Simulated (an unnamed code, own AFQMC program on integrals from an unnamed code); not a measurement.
# Al2H+ (triplet): AFQMC on the coupled-cluster ladder, 6-31G

How near does AFQMC come to the top of the ladder for Al2H+ (triplet)?

Computed with the unnamed code, Gaussian basis, and an in-house AFQMC program on its integrals; all values are calculated. Level: 6-31G, frozen cores.

The runs, in order: Full CI; PBE (unrestricted); r2SCAN (unrestricted); PBE0 (unrestricted); B3LYP (unrestricted); wB97M-V (unrestricted); B2PLYP (unrestricted); CCSD(T) on UHF; CCSDT(Q) on UHF; CCSDTQ on UHF; Phaseless AFQMC, single-determinant trial on UHF; Free-projection AFQMC, CISD trial on UHF; Phaseless AFQMC, first-order trial on UHF.

4 further runs of the same task are left out: 4 that didn't finish.

### 1 The system

The geometry is a PBE0/def2-TZVP stationary point (not a proven minimum) of the parent state, kept for this charge and spin.

3 atoms, charge 1, spin multiplicity 3.

Atoms are counted from 1 here; the program's logs count them from 0.

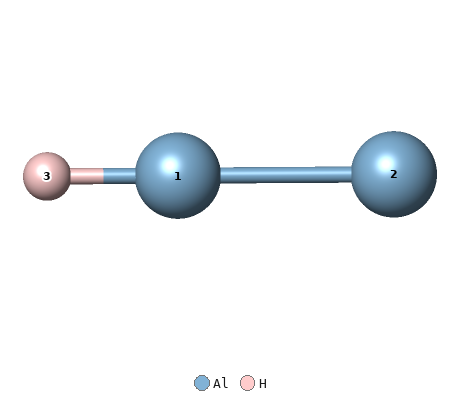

The geometry (aluminium light blue, hydrogen pink); atoms are numbered from 1 in the order of the file.

### 2 Full CI

Input file in.yaml:

```yaml
crystal:
  periodic: [false, false, false]
  atoms:
    - {symbol: Al, position_ang: [0.000000, 0.000000, 0.352569]}
    - {symbol: Al, position_ang: [0.000000, 0.000000, -2.324369]}
    - {symbol: H, position_ang: [0.000000, 0.000000, 1.971799]}
basis:
  gaussian: {orbitals: 6-31G}
total_charge: 1
magnetization: {spin_polarized: false, initial_magnetization: 2}
correlation: {method: fci, electrons: outside_noble_gas}
```

Launch:

```sh
dft run in.yaml --threads 1 --pin off --events-out ev --progress --plain --max-ram 1382MiB
```

What it wrote:

```text
Functional definition: HF
  name "HF"
  cite "Fock, Z. Phys. 61, 126 (1930) doi:10.1007/BF01340294"
  parent pbe
  exchange = exact_x
  correlation = 0
539 factors; integrals over basis functions are off by at most 1.4e-7 eV
mean field evaluation 1: about -13171.0222 eV, gradient 4.9e0 eV
mean field evaluation 2: about -13171.0292 eV, gradient 4.9e0 eV
mean field evaluation 4: about -13171.5855 eV, gradient 1.3e0 eV
mean field evaluation 8: about -13171.8014 eV, gradient 4.5e-1 eV
mean field evaluation 16: about -13171.2323 eV, gradient 5.2e0 eV
mean field evaluation 32: about -13171.6195 eV, gradient 7.9e-1 eV
mean field -13171.82324666 eV, -484.0555761322 hartree, gradient 9.5e-6 eV, S^2 2.000000; 4 other end points of the search recorded, 0 dependent functions left out
mean field evaluation 64: about -13171.9129 eV, gradient 1.4e-1 eV
10 core orbitals not correlated: weight in the atoms' cores, before any rotation towards them, 1.000 or more for the frozen orbitals, at most 0.000 for the correlated occupied ones
reference -13171.82324666 eV, -484.0555761322 hartree; 4, 2 occupied and 14, 16 virtual orbitals, 539 factors
state -13173.72950751 eV, -484.1256299263 hartree
Total energy: -13173.72950751 eV, -484.1256299263 hartree
```

Wall time 1.6 s (1 thread of Arm Neoverse V1, shared host).

From the report: 166,400 determinants, symmetry B1.

### 3 PBE (unrestricted)

in.yaml: that of step 2 with these lines changed.

```diff
@@ -9,3 +9,4 @@
 total_charge: 1
-magnetization: {spin_polarized: false, initial_magnetization: 2}
-correlation: {method: fci, electrons: outside_noble_gas}
+magnetization: {spin_polarized: true, initial_magnetization: 2}
+hamiltonian: {xc: {name: PBE}}
+output: {orbitals: {seedname: orbitals}}
```

Launched as before.

What it wrote:

```text
Functional definition: PBE
  name "PBE"
  cite "Perdew, Burke & Ernzerhof, Phys. Rev. Lett. 77, 3865 (1996) doi:10.1103/PhysRevLett.77.3865"
  parent pbe
  parameter kappa = 0.804
  parameter beta = 0.06672455060314922
  exchange = pbe_x(kappa = kappa, mu = beta*pi^2/3)
  correlation = pbe_c(beta = beta)
308 factors; integrals over basis functions are off by at most 1.4e-4 eV
mean field evaluation 1: about -13190.1304 eV, gradient 9.9e0 eV
mean field evaluation 2: about -13183.3826 eV, gradient 2.1e1 eV
mean field evaluation 4: about -13191.6553 eV, gradient 6.5e-1 eV
mean field evaluation 8: about -13191.6516 eV, gradient 1.3e-2 eV
mean field evaluation 16: about -13191.6831 eV, gradient 3.1e-1 eV
mean field -13191.65155355 eV, -484.7842529704 hartree, gradient 5.0e-5 eV, S^2 2.003992; 1 other end points of the search recorded, 0 dependent functions left out
reference -13191.65159605 eV, -484.7842545323 hartree; 14, 12 occupied and 14, 16 virtual orbitals, 308 factors
Total energy: -13191.65159605 eV, -484.7842545323 hartree
```

It took 1.1 s on 1 thread of Arm Neoverse V1, shared host.

From the report: ⟨S²⟩ of the determinant 2.004 (pure triplet: 2.00).

### 4 r2SCAN (unrestricted)

in.yaml: that of step 3 with these lines changed.

```diff
@@ -10,3 +10,2 @@
 magnetization: {spin_polarized: true, initial_magnetization: 2}
-hamiltonian: {xc: {name: PBE}}
-output: {orbitals: {seedname: orbitals}}
+hamiltonian: {xc: {name: r2SCAN}}
```

The command is unchanged.

What it wrote:

```text
Functional definition: r2SCAN
  name "r2SCAN"
  cite "Furness, Kaplan, Ning, Perdew & Sun, J. Phys. Chem. Lett. 11, 8208 (2020) doi:10.1021/acs.jpclett.0c02405"
  cite "Furness, Kaplan, Ning, Perdew & Sun, J. Phys. Chem. Lett. 11, 9248 (2020) doi:10.1021/acs.jpclett.0c03077"
  parent r2scan
  parameter k0 = 0.174
  parameter k1 = 0.065
  parameter a1 = 4.9479
  exchange = r2scan_x(k0 = k0, k1 = k1, a1 = a1)
  correlation = r2scan_c
308 factors; integrals over basis functions are off by at most 1.4e-4 eV
mean field evaluation 1: about -13196.2587 eV, gradient 8.7e0 eV
mean field evaluation 2: about -13193.0059 eV, gradient 1.6e1 eV
mean field evaluation 4: about -13197.4933 eV, gradient 5.8e-1 eV
mean field evaluation 8: about -13197.4884 eV, gradient 9.1e-3 eV
mean field evaluation 16: about -13197.5185 eV, gradient 3.5e-1 eV
mean field -13197.48836625 eV, -484.9987518807 hartree, gradient 4.3e-5 eV, S^2 2.011325; 1 other end points of the search recorded, 0 dependent functions left out
reference -13197.48838400 eV, -484.9987525333 hartree; 14, 12 occupied and 14, 16 virtual orbitals, 308 factors
Total energy: -13197.48838400 eV, -484.9987525333 hartree
```

It took 2.7 s on 1 thread of Arm Neoverse V1, shared host.

From the report: ⟨S²⟩ of the determinant 2.011 (pure triplet: 2.00).

### 5 PBE0 (unrestricted)

in.yaml: that of step 4 with these lines changed.

```diff
@@ -10,2 +10,3 @@
 magnetization: {spin_polarized: true, initial_magnetization: 2}
-hamiltonian: {xc: {name: r2SCAN}}
+hamiltonian: {xc: {name: PBE0}}
+output: {orbitals: {seedname: orbitals}}
```

The command is unchanged.

What it wrote:

```text
Functional definition: PBE0
  name "PBE0"
  cite "Adamo & Barone, J. Chem. Phys. 110, 6158 (1999) doi:10.1063/1.478522"
  cite "Perdew, Burke & Ernzerhof, Phys. Rev. Lett. 77, 3865 (1996) doi:10.1103/PhysRevLett.77.3865"
  parent pbe
  parameter a = 0.25
  parameter kappa = 0.804
  parameter beta = 0.06672455060314922
  exchange = (1 - a)*pbe_x(kappa = kappa, mu = beta*pi^2/3) + a*exact_x
  correlation = pbe_c(beta = beta)
308 factors; integrals over basis functions are off by at most 1.4e-4 eV
mean field evaluation 1: about -13191.8010 eV, gradient 7.7e0 eV
mean field evaluation 2: about -13191.1826 eV, gradient 9.6e0 eV
mean field evaluation 4: about -13192.8001 eV, gradient 3.4e-1 eV
mean field evaluation 8: about -13192.8164 eV, gradient 2.8e-2 eV
mean field evaluation 16: about -13192.8165 eV, gradient 5.0e-5 eV
mean field -13192.81649557 eV, -484.8270638001 hartree, gradient 5.0e-5 eV, S^2 2.009294; 1 other end points of the search recorded, 0 dependent functions left out
reference -13192.81652758 eV, -484.8270649765 hartree; 14, 12 occupied and 14, 16 virtual orbitals, 308 factors
Total energy: -13192.81652758 eV, -484.8270649765 hartree
```

Run time: 1.4 s. Hardware: 1 thread of Arm Neoverse V1, shared host.

From the report: ⟨S²⟩ of the determinant 2.009 (pure triplet: 2.00).

### 6 B3LYP (unrestricted)

in.yaml: that of step 5 with these lines changed.

```diff
@@ -10,3 +10,2 @@
 magnetization: {spin_polarized: true, initial_magnetization: 2}
-hamiltonian: {xc: {name: PBE0}}
-output: {orbitals: {seedname: orbitals}}
+hamiltonian: {xc: {name: B3LYP}}
```

Launched as before.

What it wrote, cut to the lines that bear on the results:

```text
Functional definition: B3LYP
  name "B3LYP"
  cite "Stephens, Devlin, Chabalowski & Frisch, J. Phys. Chem. 98, 11623 (1994) doi:10.1021/j100096a001"
  cite "Becke, Phys. Rev. A 38, 3098 (1988) doi:10.1103/PhysRevA.38.3098"
  cite "Lee, Yang & Parr, Phys. Rev. B 37, 785 (1988) doi:10.1103/PhysRevB.37.785"
  cite "Vosko, Wilk & Nusair, Can. J. Phys. 58, 1200 (1980) doi:10.1139/p80-159"
[...]
308 factors; integrals over basis functions are off by at most 1.4e-4 eV
[...]
mean field -13200.15028252 eV, -485.0965754993 hartree, gradient 1.0e-5 eV, S^2 2.007600; 1 other end points of the search recorded, 0 dependent functions left out
reference -13200.15049550 eV, -485.0965833263 hartree; 14, 12 occupied and 14, 16 virtual orbitals, 308 factors
Total energy: -13200.15049550 eV, -485.0965833263 hartree
```

Run time: 1.5 s. Hardware: 1 thread of Arm Neoverse V1, shared host.

From the report: ⟨S²⟩ of the determinant 2.008 (pure triplet: 2.00).

### 7 wB97M-V (unrestricted)

in.yaml: that of step 6 with these lines changed.

```diff
@@ -10,2 +10,3 @@
 magnetization: {spin_polarized: true, initial_magnetization: 2}
-hamiltonian: {xc: {name: B3LYP}}
+hamiltonian: {xc: {name: wB97M-V}}
+output: {orbitals: {seedname: orbitals}}
```

Same command.

What it wrote, cut to the lines that bear on the results:

```text
Functional definition: wB97M-V
  name "wB97M-V"
  cite "Mardirossian & Head-Gordon, J. Chem. Phys. 144, 214110 (2016) doi:10.1063/1.4952647"
  cite "Becke, J. Chem. Phys. 107, 8554 (1997) doi:10.1063/1.475007"
  cite "Vydrov & Van Voorhis, J. Chem. Phys. 133, 244103 (2010) doi:10.1063/1.3521275"
  # Of w^i u^j: cxij and so on, Table III.
[...]
  gx(w, u) = 1 - cx + cx01*u + cx10*w
  gss(w, u) = css00 + css04*u^4 + css10*w + css20*w^2 + css43*w^4*u^3
  gos(w, u) = cos00 + cos10*w + (cos20 + cos21*u)*w^2 + (cos60 + cos61*u)*w^6
[...]
      + integral(e_c_pw_mod_opposite_spin*gos(b97_w_opposite, b97_u_opposite)) + vv10(b, c)
308 factors; integrals over basis functions are off by at most 1.4e-4 eV
151 factors; integrals over basis functions are off by at most 6.3e-6 eV
[...]
mean field -13197.97625618 eV, -485.0166815050 hartree, gradient 5.7e-5 eV, S^2 2.009135; 2 other end points of the search recorded, 0 dependent functions left out
reference -13197.97629786 eV, -485.0166830367 hartree; 14, 12 occupied and 14, 16 virtual orbitals, 308 factors
Total energy: -13197.97629786 eV, -485.0166830367 hartree
```

Run time: 6.5 s. Hardware: 1 thread of Arm Neoverse V1, shared host.

From the report: ⟨S²⟩ of the determinant 2.009 (pure triplet: 2.00).

### 8 B2PLYP (unrestricted)

in.yaml: that of step 7 with these lines changed.

```diff
@@ -10,3 +10,3 @@
 magnetization: {spin_polarized: true, initial_magnetization: 2}
-hamiltonian: {xc: {name: wB97M-V}}
-output: {orbitals: {seedname: orbitals}}
+hamiltonian: {xc: {name: B2PLYP}}
+correlation: {electrons: outside_noble_gas}
```

Launched as before.

What it wrote, cut to the lines that bear on the results:

```text
Functional definition: B2PLYP
  name "B2PLYP"
  cite "Grimme, J. Chem. Phys. 124, 034108 (2006) doi:10.1063/1.2148954"
  cite "Becke, Phys. Rev. A 38, 3098 (1988) doi:10.1103/PhysRevA.38.3098"
  cite "Lee, Yang & Parr, Phys. Rev. B 37, 785 (1988) doi:10.1103/PhysRevB.37.785"
[...]
308 factors; integrals over basis functions are off by at most 1.4e-4 eV
[...]
mean field -13191.75004605 eV, -484.7878725030 hartree, gradient 9.8e-6 eV, S^2 2.018047; 2 other end points of the search recorded, 0 dependent functions left out
10 core orbitals not correlated: weight in the atoms' cores, before any rotation towards them, 1.000 or more for the frozen orbitals, at most 0.000 for the correlated occupied ones
reference -13191.75018060 eV, -484.7878774477 hartree; 4, 2 occupied and 14, 16 virtual orbitals, 308 factors
second order -1.62093024 eV of doubles, -0.00000000 eV of singles
Total energy: -13192.18783177 eV, -484.8039608314 hartree
```

Run time: 1.2 s. Hardware: 1 thread of Arm Neoverse V1, shared host.

From the report: ⟨S²⟩ of the determinant 2.018 (pure triplet: 2.00).

### 9 CCSD(T) on UHF

in.yaml: that of step 8 with these lines changed.

```diff
@@ -10,3 +10,2 @@
 magnetization: {spin_polarized: true, initial_magnetization: 2}
-hamiltonian: {xc: {name: B2PLYP}}
-correlation: {electrons: outside_noble_gas}
+correlation: {method: ccsd_t, electrons: outside_noble_gas, hamiltonian_folder: ham}
```

The command is unchanged.

What it wrote, cut to the lines that bear on the results:

```text
Functional definition: HF
  name "HF"
  cite "Fock, Z. Phys. 61, 126 (1930) doi:10.1007/BF01340294"
  parent pbe
[...]
308 factors; integrals over basis functions are off by at most 1.4e-4 eV
[...]
mean field -13171.89221867 eV, -484.0581108070 hartree, gradient 1.3e-6 eV, S^2 2.027004; 8 other end points of the search recorded, 0 dependent functions left out
determinant -13171.89221867 eV, -484.0581108070 hartree, with singles and doubles -13173.64552348 eV, -484.1225435703 hartree
determinant -13169.52678811 eV, -483.9711828371 hartree, with singles and doubles -13171.22989322 eV, -484.0337707955 hartree
determinant -13169.46143505 eV, -483.9687811566 hartree, with singles and doubles -13171.56553269 eV, -484.0461053186 hartree
determinant -13169.34924105 eV, -483.9646581031 hartree, with singles and doubles -13171.25896551 eV, -484.0348391825 hartree
10 core orbitals not correlated: weight in the atoms' cores, before any rotation towards them, 1.000 or more for the frozen orbitals, at most 0.000 for the correlated occupied ones
reference -13171.89221867 eV, -484.0581108070 hartree; 4, 2 occupied and 14, 16 virtual orbitals, 308 factors
second order -1.07966534 eV of doubles, -0.00000000 eV of singles
cycle   1  -1.75335939 eV  change   -5.5e-5 eV  update   1.6e-3
[...]
cycle   9  -1.75332759 eV  change    1.1e-6 eV  update   1.4e-6
perturbative correction -0.04885757 eV, -0.0017954827 hartree
Total energy: -13173.69440383 eV, -484.1243398901 hartree
```

Wall time 0.81 s (1 thread of Arm Neoverse V1, shared host).

From the report: ⟨S²⟩ of the determinant 2.027 (pure triplet: 2.00); correlation -1.8022 eV; T1 0.055; largest double amplitude 0.13.

This run also writes the integrals to the folder ham.

(Continued in part 2 of 2.)
